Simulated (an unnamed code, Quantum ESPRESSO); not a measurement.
# KI (Fm-3m): third-order response, part 2 of 3

Which lines does KI (Fm-3m) show in Raman and infrared spectra?

Quantum ESPRESSO 8.0 development, patched; DFT LDA, scalar-relativistic, plane waves, PseudoDojo norm-conserving pseudopotentials.

So far. Step 2 (A probe with smearing): A gap of 3.6 eV opens on this mesh, so the crystal is taken as an insulator; the start stands at -1.3 GPa. Step 4 (Ground state): The cell stands at -0.0030 GPa, close enough for phonons. The relaxed cell has a = 6.817 Å (conventional setting).

## (5) Linear response at Γ

At q = 0 one unit cell holds all displacements; symmetry groups them into irreducible representations that are solved one by one. The response to a field gives ε∞ and the Born charges, which polar modes need. Third-order response adds the Raman tensors.

ph.in reads:

```
phonons
 &inputph
    prefix='x',
    outdir='./tmp',
    fildyn='g.dyn',
    tr2_ph=1.0d-18,
    epsil=.true.,
    lraman=.true.,
    elop=.true.,
 /
0.000000000000 0.000000000000 0.000000000000
```

Run with:

```
> OMP_NUM_THREADS=1 mpirun -n 2 ph.x -nk 2 -in ph.in > ph.out
```

The log of the run:

```text
[banners, grids, parts of the stress and lines that vanish by symmetry left out]
[banner, memory and clock lines left out]
Program PHONON v.8.0dev

     Dynamical matrices for q-points given in input
     (   1q-points):
       N         xq(1)         xq(2)         xq(3)
       1   0.000000000   0.000000000   0.000000000

     ./tmp/x.save/

     IMPORTANT: XC functional enforced from input :
     Exchange-correlation= PW
                           (   1   4   0   0   0   0   0)
     Any further DFT definition will be discarded
     Please, verify this is what you really want

     G-vector sticks info

     Reading collected, re-writing distributed wavefunctions in ./tmp/

     Number and degeneracy of irreps per q-point
       N         xq(1)         xq(2)         xq(3)   N irreps
       1   0.000000000   0.000000000   0.000000000       2
        3   3

     Calculation of q =    0.0000000   0.0000000   0.0000000

     phonons

     bravais-lattice index     =            2
     lattice parameter (alat)  =      12.8824  a.u.
     unit-cell volume          =     534.4734 (a.u.)^3
     number of atoms/cell      =            2
     number of atomic types    =            2
     kinetic-energy cut-off    =      72.0000  Ry
     charge density cut-off    =     288.0000  Ry
     convergence threshold     =      1.0E-18
     beta                      =       0.7000
     number of iterations used =            4
     Exchange-correlation= PW
                           (   1   4   0   0   0   0   0)

     celldm(1)=   12.88236  celldm(2)=    0.00000  celldm(3)=    0.00000
     celldm(4)=    0.00000  celldm(5)=    0.00000  celldm(6)=    0.00000

     crystal axes: (cart. coord. in units of alat)
               a(1) = ( -0.5000  0.0000  0.5000 )
               a(2) = (  0.0000  0.5000  0.5000 )
               a(3) = ( -0.5000  0.5000  0.0000 )

     reciprocal axes: (cart. coord. in units 2 pi/alat)
               b(1) = ( -1.0000 -1.0000  1.0000 )
               b(2) = (  1.0000  1.0000  1.0000 )
               b(3) = ( -1.0000  1.0000 -1.0000 )

     Atoms inside the unit cell:

     Cartesian axes

     site n.  atom      mass           positions (alat units)
        1  K      39.0983   tau(    1) = (    0.00000    0.00000    0.00000  )
        2  I     126.9045   tau(    2) = (   -0.50000    0.50000    0.50000  )

     Computing dynamical matrix for
                    q = (   0.0000000   0.0000000   0.0000000 )

     49 Sym.Ops. (with q -> -q+G )

     G cutoff = 1210.6635  (  44039 G-vectors)     FFT grid: ( 50, 50, 50)
     number of k points=    16
                       cart. coord. in units 2pi/alat
        k(    1) = (   0.0000000   0.0000000   0.0000000), wk =   0.0092593
        k(    2) = (  -0.1666667   0.1666667  -0.1666667), wk =   0.0740741
        k(    3) = (  -0.3333333   0.3333333  -0.3333333), wk =   0.0740741
        [... further k-points left out ...]

     PseudoPot. # 1 for K  read from file:
     ./pseudo/K.upf
     Pseudo is Norm-conserving + core correction, Zval =  9.0

     PseudoPot. # 2 for I  read from file:
     ./pseudo/I.upf
     Pseudo is Norm-conserving + core correction, Zval =  7.0

     Mode symmetry, O_h (m-3m)  point group:

     Electric field:
     Dielectric constant
     Born effective charges as d Force / d E
     Raman tensor
     Electro-optic tensor

     Atomic displacements:
     There are    2 irreducible representations

     Representation     1      3 modes -  To be done

     Representation     2      3 modes -  To be done

     Alpha used in Ewald sum =   2.8000

     Electric Fields Calculation

     The passes end when |ddv_scf|^2 is under  4.4E-20 (on this mesh; tr2_ph alone asks  1.0E-18)

      iter #   1   av.it.:   6.9
      thresh= 1.000E-02 alpha_mix =  0.700 |ddv_scf|^2 =  7.177E-08

      [... iterations left out ...]
      iter #   8   av.it.:  12.4
      thresh= 2.121E-10 alpha_mix =  0.700 |ddv_scf|^2 =  3.241E-20

     End of electric fields calculation

          Dielectric constant in cartesian axis

          (       3.126664561      -0.000000000      -0.000000000 )
          (      -0.000000000       3.126664561       0.000000000 )
          (      -0.000000000       0.000000000       3.126664561 )

          Effective charges (d Force / dE) in cartesian axis without acoustic sum rule applied (asr)

           atom    1  K     Mean Z*:        1.10630
      Ex  (        1.10630        0.00000        0.00000 )
      Ey  (        0.00000        1.10630       -0.00000 )
      Ez  (        0.00000       -0.00000        1.10630 )
           atom    2  I     Mean Z*:       -1.10741
      Ex  (       -1.10741        0.00000        0.00000 )
      Ey  (        0.00000       -1.10741        0.00000 )
      Ez  (        0.00000       -0.00000       -1.10741 )

          Effective charges Sum: Mean:       -0.00111
             -0.00111        0.00000        0.00000
              0.00000       -0.00111       -0.00000
              0.00000       -0.00000       -0.00111

          Effective charges (d Force / dE) in cartesian axis with asr applied:
           atom    1  K     Mean Z*:        1.10685
      E*x (        1.10685       -0.00000       -0.00000 )
      E*y (       -0.00000        1.10685       -0.00000 )
      E*z (        0.00000        0.00000        1.10685 )
           atom    2  I     Mean Z*:       -1.10685
      E*x (       -1.10685        0.00000        0.00000 )
      E*y (        0.00000       -1.10685        0.00000 )
      E*z (       -0.00000       -0.00000       -1.10685 )

     Calling punch_plot_e
     Writing on file  drho

     Computing Pc [DH,Drho] |psi>

     Derivative coefficient:  0.001000    Threshold: 1.00E-12
     Message from routine dhdrhopsi:
     some bands at k + dk did not converge to eth_ns: the Raman tensors may be inaccurate, compare with a run at another eth_ns or dek
     Non-scf  u_k: avg # of iterations = 18.0
     Non-scf Du_k: avg # of iterations = 30.2

          Dielectric constant from finite-differences

          (       3.126692963       0.000000000      -0.000000000 )
          (       0.000000000       3.126692963      -0.000000000 )
          (       0.000000000      -0.000000000       3.126692963 )

              Electro-optic tensor is defined as
            the derivative of the dielectric tensor
              with respect to one electric field
                 units are Rydberg a.u.

            to obtain the static chi^2 multiply by 1/2

            to convert to pm/Volt multiply per 2.7502

          Electro-optic tensor in cartesian axis:

          (       0.000000000      -0.000000000       0.000000000 )
          (       0.000000000      -0.000000000      -0.000000000 )
          (       0.000000000      -0.000000000       0.000000000 )

          (       0.000000000       0.000000000       0.000000000 )
          (       0.000000000      -0.000000000       0.000000000 )
          (       0.000000000       0.000000000       0.000000000 )

          (       0.000000000      -0.000000000       0.000000000 )
          (      -0.000000000       0.000000000      -0.000000000 )
          (       0.000000000      -0.000000000       0.000000000 )

          Electro-optic tensor: contribution #   1

          (      -0.000000000      -0.000000000       0.000000000 )
          (       0.000000000      -0.000000000       0.000000000 )
          (       0.000000000       0.000000000       0.000000000 )

          (      -0.000000000       0.000000000       0.000000000 )
          (       0.000000000      -0.000000000      -0.000000000 )
          (       0.000000000       0.000000000       0.000000000 )

          (      -0.000000000      -0.000000000      -0.000000000 )
          (       0.000000000      -0.000000000       0.000000000 )
          (      -0.000000000       0.000000000      -0.000000000 )

          Electro-optic tensor: contribution #   2

          (      -0.000000000      -0.000000000      -0.000000000 )
          (       0.000000000       0.000000000      -0.000000000 )
          (      -0.000000000      -0.000000000      -0.000000000 )

          (      -0.000000000      -0.000000000       0.000000000 )
          (      -0.000000000       0.000000000      -0.000000000 )
          (      -0.000000000      -0.000000000       0.000000000 )

          (      -0.000000000      -0.000000000      -0.000000000 )
          (       0.000000000       0.000000000      -0.000000000 )
          (      -0.000000000      -0.000000000      -0.000000000 )

     Computing Second order response

      iter #   1   av.it.:   8.9
      thresh= 1.000E-02 alpha_mix =  0.700 |ddv_scf|^2 =  1.842E-07

      [... iterations left out ...]
      iter #   9   av.it.:  13.1
      thresh= 7.763E-11 alpha_mix =  0.700 |ddv_scf|^2 =  7.211E-21

          Raman tensor (au^-1) in cartesian axis

           atom      1
          (      -0.000000000      -0.000000000      -0.000000000 )
          (      -0.000000000      -0.000000000       0.000000000 )
          (       0.000000000       0.000000000      -0.000000000 )

          (      -0.000000000       0.000000000       0.000000000 )
          (       0.000000000      -0.000000000      -0.000000000 )
          (       0.000000000       0.000000000       0.000000000 )

          (      -0.000000000      -0.000000000       0.000000000 )
          (      -0.000000000       0.000000000       0.000000000 )
          (      -0.000000000      -0.000000000      -0.000000000 )

           atom      2
          (       0.000000000       0.000000000       0.000000000 )
          (       0.000000000       0.000000000       0.000000000 )
          (      -0.000000000       0.000000000      -0.000000000 )

          (      -0.000000000      -0.000000000       0.000000000 )
          (       0.000000000       0.000000000      -0.000000000 )
          (      -0.000000000       0.000000000      -0.000000000 )

          (      -0.000000000      -0.000000000      -0.000000000 )
          (      -0.000000000      -0.000000000       0.000000000 )
          (      -0.000000000       0.000000000      -0.000000000 )

     Raman tensor (A^2)

     atom #    1    pol.  1
     -0.233160994461E-21     -0.758594221414E-21     -0.233160994461E-21
     -0.443334285242E-21     -0.653507576023E-21      0.292272232493E-21
      0.134642264407E-21      0.134642264407E-21     -0.755310263746E-22
     atom #    1    pol.  2
     -0.101802687722E-21      0.476173861927E-21      0.558272803638E-22
      0.160913925754E-21     -0.206889333113E-21     -0.206889333113E-21
[...]
atom #    1    pol.  3
[...]
atom #    2    pol.  1
[...]
atom #    2    pol.  2
[...]
atom #    2    pol.  3
[...]
-0.550062909467E-21      0.804569628772E-22     -0.550062909467E-21

     Representation #   1 modes #   1   2   3

     Self-consistent Calculation

     The passes end when |ddv_scf|^2 is under  4.4E-20 (on this mesh; tr2_ph alone asks  1.0E-18)

      iter #   1   av.it.:   5.9
      thresh= 1.000E-02 alpha_mix =  0.700 |ddv_scf|^2 =  4.731E-08

      [... iterations left out ...]
      iter #   8   av.it.:  12.8
      thresh= 3.889E-10 alpha_mix =  0.700 |ddv_scf|^2 =  3.239E-20

     End of self-consistent calculation

     Convergence has been achieved

     Representation #   2 modes #   4   5   6

     Self-consistent Calculation

     The passes end when |ddv_scf|^2 is under  4.4E-20 (on this mesh; tr2_ph alone asks  1.0E-18)

      iter #   1   av.it.:   7.7
      thresh= 1.000E-02 alpha_mix =  0.700 |ddv_scf|^2 =  3.427E-07

      [... iterations left out ...]
      iter #   8   av.it.:  12.8
      thresh= 4.639E-10 alpha_mix =  0.700 |ddv_scf|^2 =  1.628E-20

     End of self-consistent calculation

     Convergence has been achieved

     Number of q in the star =    1
     List of q in the star:
          1   0.000000000   0.000000000   0.000000000

          Dielectric constant in cartesian axis

          (       3.126664561      -0.000000000      -0.000000000 )
          (      -0.000000000       3.126664561       0.000000000 )
          (      -0.000000000       0.000000000       3.126664561 )

          Effective charges (d Force / dE) in cartesian axis without acoustic sum rule applied (asr)

           atom    1  K     Mean Z*:        1.10630
      Ex  (        1.10630        0.00000        0.00000 )
      Ey  (        0.00000        1.10630       -0.00000 )
      Ez  (        0.00000       -0.00000        1.10630 )
           atom    2  I     Mean Z*:       -1.10741
      Ex  (       -1.10741        0.00000        0.00000 )
      Ey  (        0.00000       -1.10741        0.00000 )
      Ez  (        0.00000       -0.00000       -1.10741 )

          Effective charges Sum: Mean:       -0.00111
             -0.00111        0.00000        0.00000
              0.00000       -0.00111       -0.00000
              0.00000       -0.00000       -0.00111

          Effective charges (d Force / dE) in cartesian axis with asr applied:
           atom    1  K     Mean Z*:        1.10685
      E*x (        1.10685       -0.00000       -0.00000 )
      E*y (       -0.00000        1.10685       -0.00000 )
      E*z (        0.00000        0.00000        1.10685 )
           atom    2  I     Mean Z*:       -1.10685
      E*x (       -1.10685        0.00000        0.00000 )
      E*y (        0.00000       -1.10685        0.00000 )
      E*z (       -0.00000       -0.00000       -1.10685 )

     Diagonalizing the dynamical matrix

     q = (    0.000000000   0.000000000   0.000000000 )

 **************************************************************************
     freq (    1) =       0.015815 [THz] =       0.527518 [cm-1]
     freq (    2) =       0.015815 [THz] =       0.527518 [cm-1]
     freq (    3) =       0.015815 [THz] =       0.527518 [cm-1]
     freq (    4) =       3.441254 [THz] =     114.787874 [cm-1]
     freq (    5) =       3.441254 [THz] =     114.787874 [cm-1]
     freq (    6) =       3.441254 [THz] =     114.787874 [cm-1]
 **************************************************************************

     Mode symmetry, O_h (m-3m)  point group:

     freq (   1-   3) =          0.5  [cm-1]   --> T_1u G_15  G_4- I
     freq (   4-   6) =        114.8  [cm-1]   --> T_1u G_15  G_4- I
```

Hardware: 2 MPI ranks of Intel Xeon Platinum 8375C at 2.90GHz (Ice Lake), shared host.

Read from the output:

* miss of the charge sum rule: 0.001110 e
* largest acoustic frequency at the zone centre before the sum rule: 0.53 cm⁻¹
* highest optical zone-centre mode (no LO-TO term): 114.8 cm⁻¹
* lowest optical zone-centre mode: 114.8 cm⁻¹
* mean high-frequency dielectric constant: 3.127
* largest Born charge in size (third of the trace): 1.107 e

Born charge (rows field, columns displacement), before the sum rule (e), principal values of the symmetric part by kind of site:

| atom | atoms with these values | low | middle | high | mean |
| --- | --- | --- | --- | --- | --- |
| K1 | 1 | 1.11 | 1.11 | 1.11 | 1.11 |
| I2 | 1 | -1.11 | -1.11 | -1.11 | -1.11 |

In full for I2:

```
-1.11  0.00  0.00
 0.00 -1.11  0.00
 0.00  0.00 -1.11
```

High-frequency dielectric tensor:

```
3.13 0.00 0.00
0.00 3.13 0.00
0.00 0.00 3.13
```

The acoustic modes at Γ come out as far as 0.5 cm⁻¹ from zero, where they should vanish, a small numerical error; the Born charges miss their sum rule by 0.0011 e, which is good.

## (6) Zone-centre analysis

A rigid shift of the crystal must cost nothing, but grids and finite bases break this; the acoustic sum rule is imposed before the matrix is diagonalised again. With Born charges the intensities follow, and the static dielectric tensor.

dynmat.in reads:

```
 &input
    fildyn='g.dyn',
    asr='simple',
    fileig='dynmat.eig',
    lperm=.true.,
 /
```

Run with:

```
> dynmat.x -in dynmat.in > dynmat.out
```

The log of the run:

```text
[banner, memory and clock lines left out]
Program DYNMAT v.8.0dev

     Reading Dynamical Matrix from file g.dyn
     ...Force constants read
     ...epsilon and Z* read
     ...Raman cross sections read
     A direction for q was not specified:TO-LO splitting will be absent

     Polarizability (A^3 units)
     multiply by 0.585176 for Clausius-Mossotti correction (not under assume_isolated = 'mt')
        13.403511   -0.000000   -0.000000
        -0.000000   13.403511    0.000000
        -0.000000    0.000000   13.403511

     IR activities are in (D/A)^2/amu units

# mode   [cm-1]    [THz]      IR
    1      0.00    0.0000    0.0000
    2      0.00    0.0000    0.0000
    3      0.00    0.0000    0.0000
    4    114.78    3.4412    0.9456
    5    114.78    3.4412    0.9456
    6    114.78    3.4412    0.9456

Electronic dielectric permittivity tensor (relative, adimensional)
         3.126665   -0.000000   -0.000000
        -0.000000    3.126665    0.000000
        -0.000000    0.000000    3.126665

 ... with zone-center polar mode contributions
         5.059462    0.000000    0.000000
         0.000000    5.059462   -0.000000
         0.000000   -0.000000    5.059462
```

Read from the output:

```
mean static dielectric constant : 5.059
```

Unit eigenvectors of the mass-weighted matrix after the sum rule; no LO-TO term. Modes at Γ, with each element's share of the kinetic energy:

| mode | frequency (cm⁻¹) | symmetry | K % | I % |
| --- | --- | --- | --- | --- |
| 1 | 0.0 | acoustic | 24 | 76 |
| 2 | 0.0 | acoustic | 24 | 76 |
| 3 | 0.0 | acoustic | 24 | 76 |
| 4 | 114.8 | T1u | 76 | 24 |
| 5 | 114.8 | T1u | 76 | 24 |
| 6 | 114.8 | T1u | 76 | 24 |

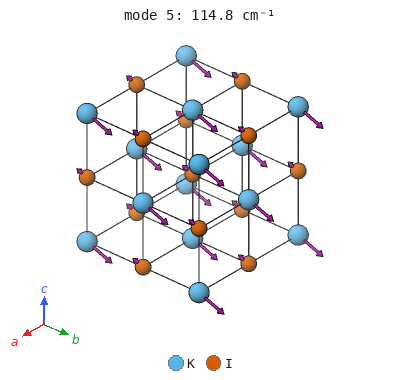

Displacement patterns of mode 5 at Γ; arrows are exaggerated. Some periodic images of atoms are drawn too.

Degenerate modes summed, no LO-TO term. Infrared lines, with heights relative to the strongest:

| position (cm⁻¹) | lines merged | label | IR intensity, relative |
| --- | --- | --- | --- |
| 115 | 3 | T1u | 100 |

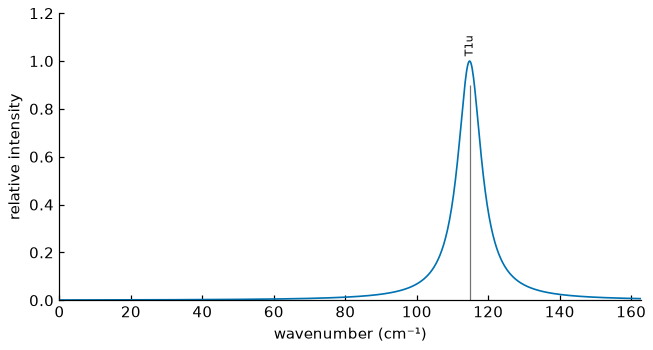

The infrared spectrum, broadened with Lorentzians of width 8 cm⁻¹; bars mark the lines.

Static dielectric tensor (ions relaxed, fixed cell):

```
5.06 0.00 0.00
0.00 5.06 0.00
0.00 0.00 5.06
```

The rule moves no optical mode by more than 0.1 cm⁻¹.

## (7) Sum rules set otherwise: a sum rule for molecules or wires on a crystal

This rule also removes rotations, which suits wires and not a crystal; it is tried to see the harm.

dynmat.in reads:

```
 &input
    fildyn='g.dyn',
    asr='one-dim',
    fileig='dynmat.eig',
    lperm=.true.,
 /
```

Run with:

```
> dynmat.x -in dynmat.in > dynmat.out
```

The log of the run:

```text
[banner, memory and clock lines left out]
Program DYNMAT v.8.0dev

     Reading Dynamical Matrix from file g.dyn
     ...Force constants read
     ...epsilon and Z* read
     ...Raman cross sections read
asr rotation axis in 1D system=    3
     For the rotational sum rules    1 atoms are taken in another cell, next to their neighbours
     Acoustic Sum Rule: || Z*(ASR) - Z*(orig)|| =    1.355494E-03
     Acoustic Sum Rule: ||dyn(ASR) - dyn(orig)||=    4.023170E-06
     Message from routine dynmat:
     WARNING: the charges keep any dipole. Ignore the strengths of the modes set to zero; with q typed a rigid rotation may get a frequency
     A direction for q was not specified:TO-LO splitting will be absent

     Polarizability (A^3 units)
     multiply by 0.585176 for Clausius-Mossotti correction (not under assume_isolated = 'mt')
        13.403511   -0.000000   -0.000000
        -0.000000   13.403511    0.000000
        -0.000000    0.000000   13.403511

     IR activities are in (D/A)^2/amu units

# mode   [cm-1]    [THz]      IR
    1     -0.00   -0.0000    0.0000
    2      0.00    0.0000    0.0000
    3      0.00    0.0000    0.0000
    4    114.79    3.4412    0.9456
    5    114.79    3.4412    0.9456
    6    114.79    3.4412    0.9456

Electronic dielectric permittivity tensor (relative, adimensional)
         3.126665   -0.000000   -0.000000
        -0.000000    3.126665    0.000000
        -0.000000    0.000000    3.126665

 ... with zone-center polar mode contributions
         5.059405   -0.000000    0.000000
        -0.000000    5.059405   -0.000000
         0.000000   -0.000000    5.059405
```

The program raised no error, yet the settings are not those of a careful run.

The fault: a sum rule for molecules or wires on a crystal; here no optical mode moves by more than 0.1 cm⁻¹.

Zone-centre frequencies as printed; negative means imaginary. Modes:

| mode | frequency (cm⁻¹) |
| --- | --- |
| 1 | 0 |
| 2 | 0 |
| 3 | 0 |
| 4 | 114.8 |
| 5 | 114.8 |
| 6 | 114.8 |

(Part 2 of 3 ends here.)

[Host names and launcher messages were left out of these logs when they were recorded.]

[Logs are printed without paths, hosts, clocks, repeated set-up lines and the standing remarks that a program may print on its own settings, such as how far it seeks lower states.]

[Hosts, paths, dates, database ids (printed as entryN), source tags and the programs' standing remarks are cut or masked in the printed files.]
